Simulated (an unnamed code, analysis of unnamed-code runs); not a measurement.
## KPF6 (R-3): the host for defect calculations

Aim: the runs on the perfect crystal KPF6 (R-3) that a defect calculation needs first.

Method: plane-wave PAW DFT, PBEsol; relaxation of the host's cell and atoms; PAW set soft_1, in the first sound run; inputs show where later runs differ, in the unnamed code.

### 1. The starting structure

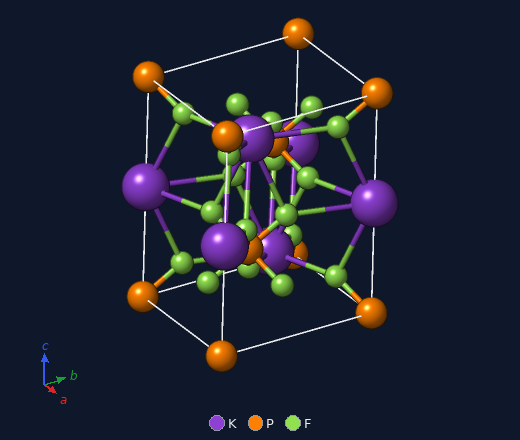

The cell as given, slightly off an axis (potassium purple, phosphorus orange, fluorine green). This picture shows the conventional cell, with its axes. Bonds to atoms that aren't drawn are left out. Some periodic images of atoms are drawn too.

### 2. Host cell relaxation

Cell and atoms are relaxed together, until forces and stress fall under their thresholds.

File cell/input.yaml:

```yaml
crystal:
  lattice:
    - [3.5592606, 2.0549401, 2.3275948]
    - [-3.5592606, 2.0549401, 2.3275948]
    - [0.0, -4.1098802, 2.3275948]
  atoms:
    - { symbol: K, position: [0.5, 0.5, 0.5] }
    - { symbol: P, position: [1.0, 0.0, 0.0] }
    - { symbol: F, position: [0.26350852, 0.92280948, 0.21812741] }
    - { symbol: F, position: [0.21812741, 0.26350852, 0.92280948] }
    - { symbol: F, position: [0.07719052, 0.78187259, 0.73649148] }
    - { symbol: F, position: [0.78187259, 0.73649148, 0.07719052] }
    - { symbol: F, position: [0.73649148, 0.07719052, 0.78187259] }
    - { symbol: F, position: [0.92280948, 0.21812741, 0.26350852] }
basis:
  ecutwfc: 420
  xc_grid: 2
hamiltonian:
  xc: pbesol
  pseudopotentials: { kind: paw, paw: { folder: soft_1 }, xc_functional: pbe }
kpoints:
  mp_grid: { grid: [6, 6, 6] }
scf:
  occupations: { method: fixed }
  max_iter: 100
relax:
  f_tol: 0.005
  max_steps: 60
  cell: {}
output:
  forces: true
  stress: true
checkpoint:
  write: "../cell.run"
  compress: false
  write_wavefunctions: false
  write_every: 100000
```

Run with:

```
dft run input.yaml --threads 4 --pin off --max-ram 11304MiB --backend cpu --events-out ev --progress --plain --runs-dir out
```

Numbers of over 12 decimals in the logs are rounded to 6 here.

Output:

```text
[... repeated set-up lines and file paths are left out, and long positions are rounded to six places ...]
Engine: dft, aarch64-unknown-linux-gnu
Pseudopotentials: kind: paw
Pseudopotential: K, paw, valence charge 9, recommended cutoff 420 eV (normal), soft_1/K.paw
Pseudopotential: P, paw, valence charge 5, recommended cutoff 420 eV (normal), soft_1/P.paw
Pseudopotential: F, paw, valence charge 7, recommended cutoff 420 eV (normal), soft_1/F.paw
Functional definition: PBEsol
  exchange = pbesol_x
  correlation = pbesol_c
Crystal: 8 atoms, lattice volume = 102.145 Å³
Basis set: ecut = 420 eV, 2005 PW (Γ), exchange–correlation on 64×64×64 points (8 copies of the dense FFT grid, shifted against one another)
Bands: 36, of which v1, the nominal top of the filled ones, is band 28 counted from 1 (27 counted from 0)
Symmetry: 6 space group operations
Space group: R-3 (ITA 148), of the structure as read, at distance tolerance 4.7e-5 Å
k-points: 40 of 216
Non-local potential: K, projectors of the file, l = 0: 3, l = 1: 2, l = 2: 2
Non-local potential: P, projectors of the file, l = 0: 2, l = 1: 2, l = 2: 1
Non-local potential: F, projectors of the file, l = 0: 2, l = 1: 2, l = 2: 1
PAW form: soft (Blöchl's): semilocal exchange-correlation on the pseudo side does not see the compensation charge
PAW frozen core: K, regenerated for the run's functional, and the local potential with it (the file was generated under x = pbe(κ = 0.804, μ = 0.219515), c = pbe(β = 0.066725))
PAW frozen core: P, regenerated for the run's functional, and the local potential with it (the file was generated under x = pbe(κ = 0.804, μ = 0.219515), c = pbe(β = 0.066725))
PAW frozen core: F, regenerated for the run's functional, and the local potential with it (the file was generated under x = pbe(κ = 0.804, μ = 0.219515), c = pbe(β = 0.066725))
PAW one-centre angular grid: K, 110 points (default); XC on 64 Gauss nodes
PAW one-centre angular grid: P, 110 points (default); XC on 64 Gauss nodes
PAW one-centre angular grid: F, 110 points (default); XC on 64 Gauss nodes
Initial density: superposition of atomic densities (chi_scale 0.1, normalization cell, long waves kept (reshape's long-wave potential 0.02 eV rms))
Initial wavefunctions: pseudopotential atomic-orbital guess
Functional: x = pbesol(κ = 0.804, μ = 0.123457), c = pbesol(β = 0.046)
SCF iter   1: F=—  HF=-7068.277166 eV  |F-HF|=—  |Δ(HF+E_count)|=         —  Δρ=7.28e-2  dr2=7.72e0  ethr=3.10e-3  ⟨swp⟩=5.9  Hψ=6483  notcnv=0  defer=168
preconditioner: auto → Resta (q_TF=auto, 2.468 Å⁻¹)  ε∞=3.5  [insulator: Δε(μ)=6.349 eV  Ē_g=16.966 eV  n_scr=24 (ndim 8)  ℏωp=27.0 eV  f_vac=0.037  ε∞_Penn≈3.5]
SCF iter   2: F=—  HF=-7065.733730 eV  |F-HF|=—  |Δ(HF+E_count)|=    2.54e0  Δρ=3.68e-2  dr2=2.18e0  ethr=3.10e-3  ⟨swp⟩=4.1  Hψ=3506  notcnv=0  defer=196
SCF iter   3: F=—  HF=-7064.728061 eV  |F-HF|=—  |Δ(HF+E_count)|=    1.01e0  Δρ=8.64e-3  dr2=1.24e-1  ethr=3.10e-3  ⟨swp⟩=4.0  Hψ=4232  notcnv=0  defer=171
automatic band count: iteration 3 solves 35 bands in place of 36: the levels show a gap, and the empty bands left out lie too high to hold charge; the band table lists the bands solved (type scf.n_extra_bands for more)
SCF iter   4: F=—  HF=-7064.687387 eV  |F-HF|=—  |Δ(HF+E_count)|=   4.07e-2  Δρ=4.98e-3  dr2=1.39e-2  ethr=2.22e-4  ⟨swp⟩=3.6  Hψ=2521  notcnv=0  defer=198
SCF iter   5: F=—  HF=-7064.685338 eV  |F-HF|=—  |Δ(HF+E_count)|=   2.05e-3  Δρ=1.65e-3  dr2=1.69e-3  ethr=2.49e-5  ⟨swp⟩=3.0  Hψ=2568  notcnv=0  defer=159
automatic band count: iteration 5 solves 34 bands in place of 35: the levels show a gap, and the empty bands left out lie too high to hold charge; the band table lists the bands solved (type scf.n_extra_bands for more)
SCF iter   6: F=—  HF=-7064.685794 eV  |F-HF|=—  |Δ(HF+E_count)|=   4.56e-4  Δρ=3.92e-4  dr2=1.28e-4  ethr=3.01e-6  ⟨swp⟩=2.2  Hψ=2258  notcnv=0  defer=159
SCF iter   7: F=—  HF=-7064.685906 eV  |F-HF|=—  |Δ(HF+E_count)|=   1.12e-4  Δρ=6.71e-5  dr2=4.03e-6  ethr=2.28e-7  ⟨swp⟩=2.0  Hψ=2497  notcnv=0  defer=159
SCF iter   8: F=—  HF=-7064.685977 eV  |F-HF|=—  |Δ(HF+E_count)|=   7.11e-5  Δρ=8.48e-6  dr2=7.16e-8  ethr=1.79e-10  ⟨swp⟩=4.2  Hψ=6320  notcnv=0
SCF iter   9: F=-7064.685977 eV  HF=-7064.685977 eV  |F-HF|=4.89e-9  |Δ(HF+E_count)|=   6.09e-8  Δρ=2.07e-6  dr2=4.70e-9  ethr=1.28e-10  ⟨swp⟩=3.0  Hψ=4742  notcnv=0
SCF 1 converged in 9 iterations: F = -7064.685977 eV  dr2 = 4.70e-9
  greatest PAW one-centre occupation: 0.986 electrons in one spin orbital (limit 2), on the K atom at site 0 (counted from 0), in its partial waves of l = 0
relax step   1: F+E_penalty+E_count = -7064.68597736 eV  Δ(F+E_penalty+E_count) = +0.000e0 eV  max|allowed force component| = 1.355e-1 eV/Å  Δτ_max = 0.0000 Å  P = +2.133 GPa  Ω = 102.145 Å³  (9 SCF iters, dr2 threshold 1.00e-7 eV, accepted)
[... the SCF cycles and remarks between the steps are left out from here to the last step ...]
relax step   2: F+E_penalty+E_count = -7064.69179850 eV  Δ(F+E_penalty+E_count) = -5.821e-3 eV  max|allowed force component| = 1.352e-1 eV/Å  Δτ_max = 0.0251 Å  P = +0.608 GPa  Ω = 107.433 Å³  energy of the carried Pulay correction = -1.286e-2 eV  (6 SCF iters, dr2 threshold 8.00e-7 eV, accepted)
relax step   3: F+E_penalty+E_count = -7064.69525371 eV  Δ(F+E_penalty+E_count) = -3.455e-3 eV  max|allowed force component| = 7.073e-2 eV/Å  Δτ_max = 0.0052 Å  P = +0.399 GPa  Ω = 106.872 Å³  energy of the carried Pulay correction = -1.153e-2 eV  (5 SCF iters, dr2 threshold 8.00e-7 eV, accepted)
relax step   4: F+E_penalty+E_count = -7064.69612871 eV  Δ(F+E_penalty+E_count) = -8.750e-4 eV  max|allowed force component| = 3.631e-3 eV/Å  Δτ_max = 0.0038 Å  P = +0.022 GPa  Ω = 106.819 Å³  energy of the carried Pulay correction = -1.140e-2 eV  (4 SCF iters, dr2 threshold 4.48e-7 eV, accepted)
relax step   5: F+E_penalty+E_count = -7064.71183074 eV  Δ(F+E_penalty+E_count) = -1.570e-2 eV  max|allowed force component| = 5.095e-3 eV/Å  Δτ_max = 0.0000 Å  P = +0.337 GPa  Ω = 106.819 Å³  stress off target by 3.54e-1 GPa  SCF on the basis re-selected at this cell (its energy is not comparable with the rows above)  (6 SCF iters)
relax step   6: F+E_penalty+E_count = -7064.71041050 eV  Δ(F+E_penalty+E_count) = +1.420e-3 eV  max|allowed force component| = 4.759e-3 eV/Å  Δτ_max = 0.0124 Å  P = +0.085 GPa  Ω = 108.054 Å³  energy of the carried Pulay correction = -3.121e-3 eV  (6 SCF iters, dr2 threshold 3.14e-7 eV, accepted)
relax step   7: F+E_penalty+E_count = -7064.70931502 eV  Δ(F+E_penalty+E_count) = +1.095e-3 eV  max|allowed force component| = 3.861e-3 eV/Å  Δτ_max = 0.0098 Å  P = -0.002 GPa  Ω = 108.561 Å³  energy of the carried Pulay correction = -4.482e-3 eV  (6 SCF iters, dr2 threshold 3.04e-8 eV, accepted)
relax step   8: F+E_penalty+E_count = -7064.70882673 eV  Δ(F+E_penalty+E_count) = +4.883e-4 eV  max|allowed force component| = 5.839e-3 eV/Å  Δτ_max = 0.0100 Å  P = -0.040 GPa  Ω = 108.766 Å³  energy of the carried Pulay correction = -5.049e-3 eV  (8 SCF iters, accepted)
relax step   9: F+E_penalty+E_count = -7064.70859715 eV  Δ(F+E_penalty+E_count) = +2.296e-4 eV  max|allowed force component| = 6.917e-3 eV/Å  Δτ_max = 0.0143 Å  P = -0.058 GPa  Ω = 108.875 Å³  energy of the carried Pulay correction = -5.351e-3 eV  (6 SCF iters, dr2 threshold 7.27e-9 eV, accepted)
relax step  10: F+E_penalty+E_count = -7064.70869584 eV  Δ(F+E_penalty+E_count) = -9.869e-5 eV  max|allowed force component| = 5.079e-3 eV/Å  Δτ_max = 0.0138 Å  P = -0.040 GPa  Ω = 108.858 Å³  energy of the carried Pulay correction = -5.306e-3 eV  (6 SCF iters, dr2 threshold 1.19e-8 eV, accepted)
relax step  11: F+E_penalty+E_count = -7064.70876699 eV  Δ(F+E_penalty+E_count) = -7.115e-5 eV  max|allowed force component| = 7.975e-3 eV/Å  Δτ_max = 0.0086 Å  P = +0.041 GPa  Ω = 108.836 Å³  energy of the carried Pulay correction = -5.245e-3 eV  (6 SCF iters, dr2 threshold 1.61e-9 eV, accepted)
relax step  12: F+E_penalty+E_count = -7064.70883916 eV  Δ(F+E_penalty+E_count) = -7.217e-5 eV  max|allowed force component| = 4.850e-3 eV/Å  Δτ_max = 0.0117 Å  P = -0.014 GPa  Ω = 108.814 Å³  energy of the carried Pulay correction = -5.183e-3 eV  (6 SCF iters, dr2 threshold 3.97e-9 eV, accepted)
iter 1 solved again at ethr=4.20e-8 eV; its pass at ethr=3.10e-3 eV (dr2=2.35e-5 eV) is discarded
SCF iter   1: F=—  HF=-7064.714174 eV  |F-HF|=—  |Δ(HF+E_count)|=         —  Δρ=2.08e-4  dr2=5.15e-6  ethr=4.20e-8  ⟨swp⟩=4.0  Hψ=10950  notcnv=0  defer=238
SCF iter   2: F=—  HF=-7064.714378 eV  |F-HF|=—  |Δ(HF+E_count)|=   2.05e-4  Δρ=9.29e-5  dr2=1.13e-6  ethr=9.20e-9  ⟨swp⟩=2.0  Hψ=2354  notcnv=0  defer=238
SCF iter   3: F=—  HF=-7064.714446 eV  |F-HF|=—  |Δ(HF+E_count)|=   6.78e-5  Δρ=3.12e-5  dr2=1.07e-7  ethr=2.02e-9  ⟨swp⟩=2.3  Hψ=1958  notcnv=0  defer=238
SCF iter   4: F=—  HF=-7064.714453 eV  |F-HF|=—  |Δ(HF+E_count)|=   6.71e-6  Δρ=1.27e-6  dr2=1.71e-9  ethr=1.91e-10  ⟨swp⟩=2.5  Hψ=2499  notcnv=0  defer=238
SCF iter   5: F=-7064.714453 eV  HF=-7064.714453 eV  |F-HF|=1.80e-10  |Δ(HF+E_count)|=  9.19e-11  Δρ=2.79e-7  dr2=5.14e-11  ethr=1.00e-12  ⟨swp⟩=3.7  Hψ=6385  notcnv=0
SCF 13 converged in 5 iterations: F = -7064.714453 eV  dr2 = 5.14e-11
relax step  13: F+E_penalty+E_count = -7064.71445268 eV  Δ(F+E_penalty+E_count) = -5.614e-3 eV  max|allowed force component| = 4.322e-3 eV/Å  Δτ_max = 0.0000 Å  P = +0.032 GPa  Ω = 108.814 Å³  stress off target by 3.95e-2 GPa  SCF on the basis re-selected at this cell (its energy is not comparable with the rows above)  (5 SCF iters)
basis re-selected at this cell: Δ(F+E_penalty+E_count) = -5.614e-3 eV, ΔP = +0.046 GPa vs the last step (what re-selecting the basis moved, of the pressure what is left beyond the Pulay correction that the steps carried, after the strain that the cell walked [...]
SCF converged after 5 iterations
Free energy (F): -7064.714453 eV
Harris-Foulkes:  -7064.714453 eV  (|F-HF|=1.80e-10)
Internal energy: -7064.714453 eV  (E = F + TS)
E sigma→0 (E₀):  -7064.714453 eV
Fermi energy:    0.489705 eV
--- Per-component energies (eV) ---
  E_band       = -435.426944
  E_kinetic    = 1522.871192
  E_local      = -4777.517349  (includes V_loc(G=0)·N_el)
  E_nonlocal   = 565.235465
  E_hartree    = 1771.890397
  E_xc         = -663.900947
  E_vxc        = -816.385909  (∫ρ·V_xc dr)
  E_paw        = -2493.540212  (= ΣΔE_a)
  E_vpaw       = -473.415476  (= ΣTr[D̂ρ^β])
  E_aug_tail   = 0.004276  (compensation charges beyond the density's cutoff)
  E_ewald      = -2990.165911
  E_core_change = 0.408637  (= ΣΔE_core)
  E_smearing   = -0.000000  (= −TS)
  E_closure    = -0.000000  (closes the sum)
  Σ components = -7064.714453   (vs F -7064.714453, Δ=0.00e0)
--- Forces (eV/Å), atoms counted from 1 ---
  atom   1  K      0.00000000     0.00000000    -0.00000000
  atom   2  P      0.00000000     0.00000000     0.00000000
  atom   3  F     -0.00385072     0.00197529    -0.00028928
  atom   4  F      0.00021470    -0.00432247    -0.00028928
  atom   5  F     -0.00363602    -0.00234717     0.00028928
  atom   6  F     -0.00021470     0.00432247     0.00028928
  atom   7  F      0.00385072    -0.00197529     0.00028928
  atom   8  F      0.00363602     0.00234717    -0.00028928
  max |Σ_I F_I| component: 1.19e-18 eV/Å
--- Stress (GPa, compression-positive) ---
        0.039477       0.000000       0.000000
       -0.000000       0.039477       0.000000
        0.000000       0.000000       0.017609
  P = ⅓ Tr σ = 0.0322 GPa (0.322 kbar)
--- Relaxed structure (11 steps of the walk, 11 accepted, 2 SCFs on fresh bases) ---
  F+E_penalty+E_count = -7064.71445268 eV   max|allowed force component| = 4.322e-3 eV/Å   (the final SCF, on the basis selected at the relaxed cell)
  cell:  # Å, volume = 108.8140 Å³
    - [3.649904, 2.107273, 2.357931]
    - [-3.649904, 2.107273, 2.357931]
    - [2.4504468469515314e-18, -4.214546, 2.357931]
  atoms:
    - { symbol: K, position: [0.5, 0.5, 0.5] }
    - { symbol: P, position: [1.0, 1.1102230246251565e-16, 0.0] }
    - { symbol: F, position: [0.248864, 0.924837, 0.227330] }
    - { symbol: F, position: [0.227330, 0.248864, 0.924837] }
    - { symbol: F, position: [0.075163, 0.772670, 0.751136] }
    - { symbol: F, position: [0.772670, 0.751136, 0.075163] }
    - { symbol: F, position: [0.751136, 0.075163, 0.772670] }
    - { symbol: F, position: [0.924837, 0.227330, 0.248864] }
```

Elapsed: 23 s, on 4 threads of Arm Neoverse V1, shared host; peak memory 0.48 GiB; 85 s of CPU time.

Step by step:

```csv
step,energy less that of the first step (eV),largest force component (eV/Å),pressure (GPa),volume (Å³)
1,0.0000,0.1355,2.13,102.15
2,-0.0058,0.1352,0.61,107.43
3,-0.0093,0.0707,0.40,106.87
4,-0.0102,0.0036,0.02,106.82
5,-0.0259,0.0051,0.34,106.82
6,-0.0244,0.0048,0.09,108.05
7,-0.0233,0.0039,0.00,108.56
8,-0.0229,0.0058,-0.04,108.77
9,-0.0226,0.0069,-0.06,108.87
10,-0.0227,0.0051,-0.04,108.86
11,-0.0228,0.0080,0.04,108.84
12,-0.0229,0.0049,-0.01,108.81
13*,-0.0285,0.0043,0.03,108.81
```

Relaxation steps marked * repeat the geometry before them on a plane-wave basis chosen anew for their cell, so energy and pressure can jump there. The log counts 2 steps on a newly chosen plane-wave basis, not all of them marked here; energy and pressure can jump at such steps.

Forces are held to the 6 operations that the run works with; a distortion that breaks them can't arise in this run.

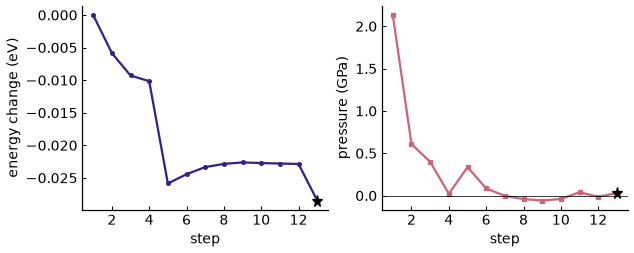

Energy and pressure along the relaxation. Stars mark steps on a basis chosen anew.

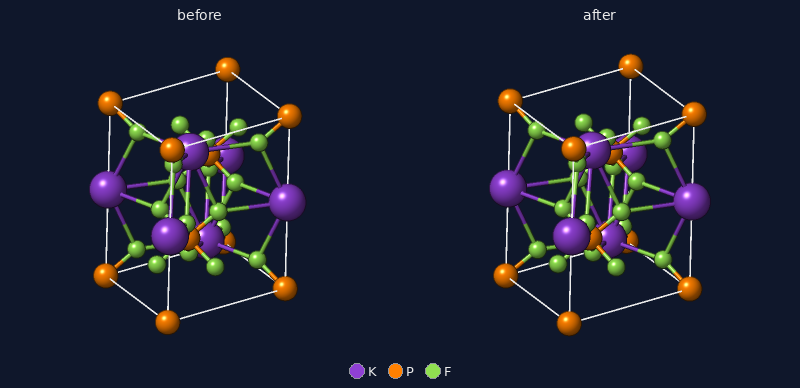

The structure before and after the relaxation, drawn at the same scale. Bonds to atoms that aren't drawn are left out.

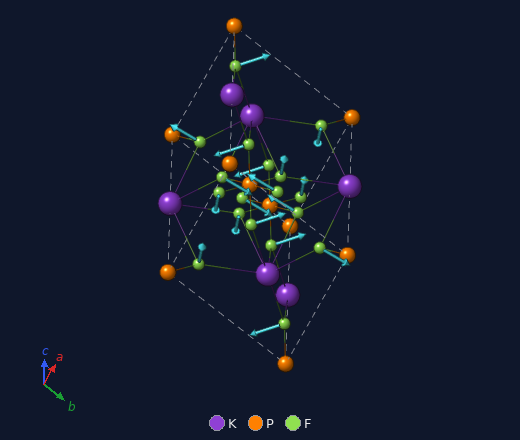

Displacements in the relaxation, exaggerated, measured against the changing cell; the longest in the cell stands for 0.09 Å. Bonds to atoms that aren't drawn are left out. Some periodic images of atoms are drawn too.

```csv
"conventional cell, symmetrised",before,after,change
a (Å),7.119,7.300,+2.5 %
b (Å),7.119,7.300,+2.5 %
c (Å),6.983,7.074,+1.3 %
volume (Å³/atom),12.77,13.60,+6.5 %
```

The atoms that moved most (Å, as changes of fractional coordinates times the final cell):

```csv
atom,dx,dy,dz,length
F5,0.026,-0.085,0.008,0.090
F6,-0.087,0.020,0.008,0.090
F4,0.087,-0.020,-0.008,0.090
F8,-0.026,0.085,-0.008,0.090
F3,-0.061,-0.065,-0.008,0.090
F7,0.061,0.065,0.008,0.090
```

This step gave:

- pressure: 0.03219 GPa

The relaxation ends with a largest force component of 0.0043 eV/Å and a pressure of 0.03 GPa.

(Part 1 of 4 ends here.)

[Logs are printed without paths, hosts, clocks, repeated set-up lines and the standing remarks that a program may print on its own settings, such as how far it seeks lower states.]

[Hosts, paths, dates, database ids (printed as entryN), source tags and the programs' standing remarks are cut or masked in the printed files.]

[Runs of the host that timed out are not shown.]

[For some hosts the program warned that the k-mesh of the response run may be too coarse for force constants and the static dielectric constant; such warnings are not always shown.]
